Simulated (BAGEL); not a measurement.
# One shape, several levels: HCN (hydrogen cyanide)

We compute a comparison of 4 runs (B3LYP/6-31G*, B3LYP/cc-pVTZ, PBE0/cc-pVTZ, RI-MP2/cc-pVTZ) of HCN (hydrogen cyanide). 

The calculation is run with BAGEL 1.2.2.

15 further runs of the same task are left out: 15 set aside as unsound or not needed.

**What is known from experiment.**

In solid argon at 5 K, infrared absorption places the bend of HCN at 720.9 ± 0.2 cm⁻¹, the C–N stretch of the isolated molecule at 2093.1 cm⁻¹ and the C–H stretch at 3305.5 ± 0.2 cm⁻¹ [3]. Gaseous HCN formed by 193 nm photolysis of methyl cyanoformate emits near 700 cm⁻¹ (bend), 1410 cm⁻¹ (bend overtone) and 3310 cm⁻¹ (C–H stretch), bands that emerge only after spectral reconstruction [1]. The two C–H positions agree within the 12 cm⁻¹ resolution of the emission spectra. The difference in the bend is no measure of the matrix shift, as the emission band lies at the edge of the detected range and the gas-phase fundamental is roughly 710 cm⁻¹. A harmonic calculation should place the C–H stretch roughly 130 cm⁻¹ above the observed fundamental. In circumstellar gas around V4334 Sgr, low-resolution absorption features at 14.03 and 14.14 µm are assigned to the 2ν₂–ν₂ hot band of H¹²CN and the Q branch of H¹³CN [2].

For HCN in a large excess of solid NH₃, isothermal infrared kinetics between 60 and 105 K give an Arrhenius activation energy of 2.7 ± 0.4 kJ/mol for the formation of NH₄⁺CN⁻, with a prefactor of only 0.016 s⁻¹ [4]. So small a prefactor suggests an effective energy for the ice, not the barrier of an elementary gas-phase step.

Sources

[1] "Predissociation of methyl cyanoformate: The HCN and HNC channels" (2016, arXiv:1606.06230)
[2] "The infrared view of dust and molecules around V4334 Sgr (Sakurai's Object): a 20-year retrospective" (2020, arXiv:2002.00907)
[3] "Cyanides, Isocyanides, and Hydrides of Zn, Cd and Hg from Metal Atom and HCN Reactions: Matrix Infrared Spectra and Electronic Structure Calculations" (2021, doi:10.1002/cphc.202100011)
[4] "The thermal reactivity of HCN and NH3 in interstellar ice analogues" (2012, arXiv:1210.7066)

This is context; the session makes no direct comparison.

**1. The system as given**

The species is HCN (3 atoms), meant as a singlet with charge 0. As SMILES, `C#N`. The coordinates come from a PBE0-D4/def2-TZVP relaxation.

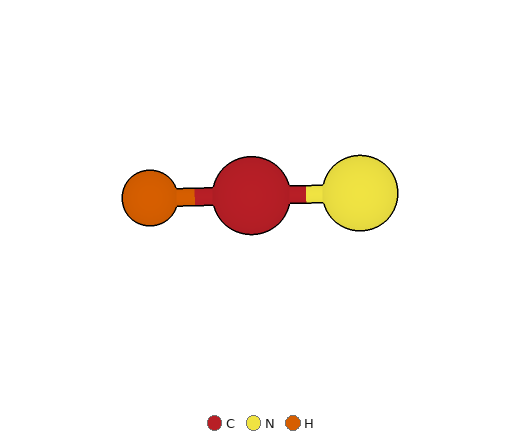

Viewed from a chosen angle; carbon red, nitrogen yellow, hydrogen orange.

**2. The energy at B3LYP/6-31G(d) (density fitting with qzvpp-jkfit, spherical functions) (run 1)**

input.json reads:

```json
{ "bagel" : [

{
  "title" : "molecule",
  "basis" : "6-31gs.json",
  "df_basis" : "qzvpp-jkfit",
  "angstrom" : true,
  "geometry" : [
    { "atom" : "C", "xyz" : [      -0.005600,      -0.024400,      -0.005600 ] },
    { "atom" : "N", "xyz" : [       0.252000,       1.061000,       0.255200 ] },
    { "atom" : "H", "xyz" : [      -0.246400,      -1.036600,      -0.249500 ] }
  ]
},

{ "title" : "ks", "xc_func" : "b3lyp" },

{ "title" : "print", "file" : "orbitals.molden", "orbitals" : true }

]}
```

The basis set 6-31G* is read from a file made from the Basis Set Exchange's data (not shown).

Command:

```
$ BAGEL_NUM_THREADS=1 BAGEL input.json > input.out
```

Output:

```text
* using 1 threads per process

  ===============================================================
  ===============================================================

  *** Geometry ***

  { "atom" : "C", "xyz" : [     -0.010582,     -0.046109,     -0.010582 ] },
  { "atom" : "N", "xyz" : [      0.476211,      2.004999,      0.482258 ] },
  { "atom" : "H", "xyz" : [     -0.465629,     -1.958890,     -0.471487 ] },

  Number of auxiliary basis functions:      170

  Since a DF basis is specified, we compute 2- and 3-index integrals:
    o Being stored without compression. Storage requirement is 0.001 GB

  Number of basis functions:       30
  Number of electrons      :       14

    * METHOD: MOLECULE                             0.02

  *** Kohn-Sham DFT ***

    * Removing 3573 points whose weight is below 1.00e-10
    * Grid points: 41145

  === Nuclear Repulsion ===
    24.0441685740

       - DIIS with orbital gradients will be used.

  === KS iteration (b3lyp / 6-31gs.json) ===
      0        -81.09912771          0.20066215           0.04
      1        -81.40855231          0.28714750           0.04
      2        -82.04288023          0.23101351           0.03
      3        -91.41189877          0.15775073           0.03
      4        -93.08233957          0.07364803           0.03
      5        -92.85205381          0.09841787           0.03
      6        -93.04828739          0.08122263           0.03
      7        -93.31351427          0.04486737           0.03
      8        -93.41832637          0.00485261           0.03
      9        -93.41957642          0.00041089           0.03
     10        -93.41958631          0.00001468           0.03
     11        -93.41958633          0.00000514           0.03
     12        -93.41958633          0.00000104           0.03
     13        -93.41958633          0.00000012           0.03
     14        -93.41958633          0.00000001           0.03
     15        -93.41958633          0.00000000           0.03
    * SCF iteration converged.

    * Permanent dipole moment:
           (    0.256659,     1.080307,     0.259898) a.u.

    * METHOD: KS                                   0.59

    * METHOD: PRINT                                0.00

  ===============================================================
```

It took 0.79 s on 1 thread of Arm Neoverse V2, shared host; peak memory 0.088 GiB.

**3. A single-point energy at B3LYP/cc-pVTZ (density fitting with qzvpp-jkfit) (run 2)**

job.json reads:

```json
{ "bagel" : [

{
  "title" : "molecule",
  "basis" : "cc-pvtz.json",
  "df_basis" : "qzvpp-jkfit",
  "angstrom" : true,
  "geometry" : [
    { "atom" : "C", "xyz" : [      -0.005600,      -0.024400,      -0.005600 ] },
    { "atom" : "N", "xyz" : [       0.252000,       1.061000,       0.255200 ] },
    { "atom" : "H", "xyz" : [      -0.246400,      -1.036600,      -0.249500 ] }
  ]
},

{ "title" : "ks", "xc_func" : "b3lyp" },

{ "title" : "print", "file" : "orbitals.molden", "orbitals" : true }

]}
```

The basis set cc-pVTZ is read from a file made from the Basis Set Exchange's data (not shown).

Command:

```
$ BAGEL_NUM_THREADS=1 BAGEL job.json > job.out
```

Output:

```text
* using 1 threads per process

  ===============================================================
  ===============================================================

  *** Geometry ***

  { "atom" : "C", "xyz" : [     -0.010582,     -0.046109,     -0.010582 ] },
  { "atom" : "N", "xyz" : [      0.476211,      2.004999,      0.482258 ] },
  { "atom" : "H", "xyz" : [     -0.465629,     -1.958890,     -0.471487 ] },

  Number of auxiliary basis functions:      170

  Since a DF basis is specified, we compute 2- and 3-index integrals:
    o Being stored without compression. Storage requirement is 0.007 GB

  Number of basis functions:       74
  Number of electrons      :       14

    * METHOD: MOLECULE                             0.03

  *** Kohn-Sham DFT ***

    * Removing 3573 points whose weight is below 1.00e-10
    * Grid points: 41145

  === Nuclear Repulsion ===
    24.0441685740

       - DIIS with orbital gradients will be used.

  === KS iteration (b3lyp / cc-pvtz.json) ===
      0        -73.40836839          0.14472694           0.08
      1        -79.22417617          0.20636196           0.08
      2        -80.41370945          0.15924419           0.07
      3        -90.97071609          0.11018054           0.07
      4        -93.19053874          0.03767703           0.07
      5        -92.92441045          0.06320523           0.07
      6        -92.97481336          0.06035116           0.07
      7        -93.37326169          0.02544455           0.07
      8        -93.46020642          0.00203734           0.07
      9        -93.46129627          0.00074528           0.07
     10        -93.46137317          0.00003933           0.07
     11        -93.46137338          0.00000320           0.07
     12        -93.46137338          0.00000021           0.07
     13        -93.46137338          0.00000004           0.07
     14        -93.46137338          0.00000001           0.07
     15        -93.46137338          0.00000000           0.07
    * SCF iteration converged.

    * Permanent dipole moment:
           (    0.264257,     1.112288,     0.267593) a.u.

    * METHOD: KS                                   1.25

    * METHOD: PRINT                                0.01

  ===============================================================
```

Wall time 1.4 s (1 thread of Arm Neoverse V2, shared host); peak memory 0.16 GiB.

Run 3 isn't shown in full; the table further down has it.

**4. A single-point energy at RI-MP2/cc-pVTZ (density fitting with qzvpp-jkfit) (run 4)**

job.json reads:

```json
{ "bagel": [

{
  "title": "molecule",
  "basis": "cc-pvtz.json",
  "df_basis": "qzvpp-jkfit",
  "angstrom": true,
  "geometry": [
    { "atom": "C", "xyz": [      -0.005600,      -0.024400,      -0.005600 ] },
    { "atom": "N", "xyz": [       0.252000,       1.061000,       0.255200 ] },
    { "atom": "H", "xyz": [      -0.246400,      -1.036600,      -0.249500 ] }
  ]
},

{ "title": "hf" },

{ "title": "mp2", "ncore": 2 }

]}
```

The basis set cc-pVTZ is read from a file made from the Basis Set Exchange's data (not shown).

Command:

```
$ BAGEL_NUM_THREADS=1 BAGEL job.json > job.out
```

Output:

```text
* using 1 threads per process

  ===============================================================
  ===============================================================

  *** Geometry ***

  { "atom" : "C", "xyz" : [     -0.010582,     -0.046109,     -0.010582 ] },
  { "atom" : "N", "xyz" : [      0.476211,      2.004999,      0.482258 ] },
  { "atom" : "H", "xyz" : [     -0.465629,     -1.958890,     -0.471487 ] },

  Number of auxiliary basis functions:      170

  Since a DF basis is specified, we compute 2- and 3-index integrals:
    o Being stored without compression. Storage requirement is 0.007 GB

  Number of basis functions:       74
  Number of electrons      :       14

    * METHOD: MOLECULE                             0.04

  *** RHF ***

  === Nuclear Repulsion ===
    24.0441685740

      * DIIS with orbital gradients will be used.

  === RHF iteration (cc-pvtz.json) ===
      0        -92.82017172          0.02276136           0.01
      1        -92.86025993          0.01885825           0.01
      2        -92.90757022          0.00236956           0.01
      3        -92.90882262          0.00071052           0.01
      4        -92.90891847          0.00012414           0.01
      5        -92.90892551          0.00002888           0.01
      6        -92.90892579          0.00000392           0.01
      7        -92.90892580          0.00000199           0.01
      8        -92.90892580          0.00000017           0.01
      9        -92.90892580          0.00000002           0.01
     10        -92.90892580          0.00000001           0.01
    * SCF iteration converged.

    * Permanent dipole moment:
           (    0.288226,     1.213221,     0.291862) a.u.

    * METHOD: HF                                   0.11

  *** RHF ***

  === Nuclear Repulsion ===
    24.0441685740

      * DIIS with orbital gradients will be used.

  === RHF iteration (cc-pvtz.json) ===
      0        -92.90892580          0.00000000           0.00
    * SCF iteration converged.

    * Permanent dipole moment:
           (    0.288226,     1.213221,     0.291862) a.u.

  === DF-MP2 calculation ===

    * freezing 2 orbitals
    * 3-index integral transformation done
    * assembly done

      MP2 correlation energy:   -0.3436952467      0.00

      MP2 total energy:        -93.2526210446

    * METHOD: MP2                                  0.02

  ===============================================================
```

Wall time 0.34 s (1 thread of Arm Neoverse V2, shared host).

**5. Overview of the runs**

| run | level | frozen core orbitals | energy (Eh) | dipole moment (D) | HOMO energy (eV) | LUMO energy (eV) | wall time |
| --- | --- | --- | --- | --- | --- | --- | --- |
| 1 | B3LYP/6-31G* (density fitting with qzvpp-jkfit, spherical functions) | – | -93.419586 | 2.90 | -9.83 | 0.68 | 0.79 s |
| 2 | B3LYP/cc-pVTZ (density fitting with qzvpp-jkfit) | – | -93.461373 | 2.98 | -10.12 | 0.11 | 1.4 s |
| 3 | PBE0/cc-pVTZ (density fitting with qzvpp-jkfit) | – | -93.342317 | 2.99 | -10.40 | 0.43 | 1.4 s |
| 4 | RI-MP2/cc-pVTZ (density fitting with qzvpp-jkfit) | 2 | -93.252621 | – | – | – | 0.34 s |

**6. Results**

| quantity | value |
| --- | --- |
| run 4: total energy | -93.25262 Eh |
| run 4: correlation energy (2 core orbitals frozen) | -343.7 mEh |

What this shows: Over runs 1, 2, 3 the dipole moment (its size) runs from 2.90 D (B3LYP/6-31G*) to 2.99 D (PBE0/cc-pVTZ). The two ends differ in method and basis. Over runs 1, 2, 3 the HOMO–LUMO gap runs from 10.23 eV (B3LYP/cc-pVTZ) to 10.83 eV (PBE0/cc-pVTZ). Totals of different functionals can't be ranked against each other. All runs together took 4 s, the longest 1.4 s.
